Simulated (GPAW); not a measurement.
# X-ray absorption near the Ag L₃ edge of AgI: what the core hole does

AgI in the cubic space group F4̄3m, with a = 6.473 Å. Nearest to the absorbing atom are four I at 2.80 Å. The Ag L₃ edge was computed with PBE in GPAW, from dipole transitions into the empty bands. The lines are broadened by a Gaussian of 2.4 eV full width that widens to 3.5 eV at 25 eV.

Both curves are for the same site and scaled to the same mean over the first 20 eV, so a change of the whole doesn't show. Each counts energy from its own lowest empty level.

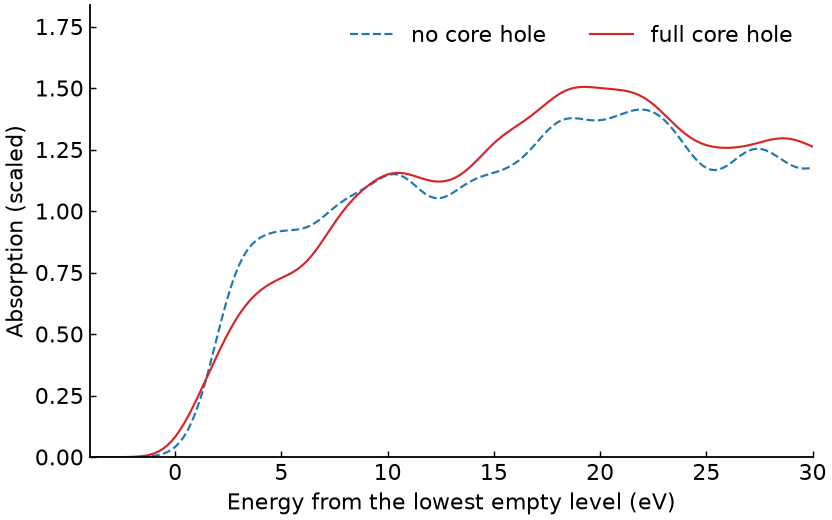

With the hole, the first 6 eV of the scaled curve hold 19 % less weight than without it. Point by point the curves differ by up to 15 % of the greatest height. A strong maximum moves from 10.3 to 10.5 eV. The L₂ edge, which follows at higher energy, isn't included. The holes repeat every 6.5 Å, close enough that they may still act on each other.

Run times and hardware (GPAW, PBE, AgI, cutoff 500 eV), all on 4 MPI ranks of Arm Neoverse V2, shared host:

| run | atoms | k-mesh | spectrum's k-mesh | empty bands | core hole | wall time |
| --- | --- | --- | --- | --- | --- | --- |
| SCF | 2 | 7×7×7 | – | – | – | 5.8 s |
| core-level spectrum | 2 | 7×7×7 | 6×6×6 | 44 | – | 10 s |
| core-level spectrum | 8 | 3×3×3 | 4×4×4 | 164 | FCH | 2.1 min |
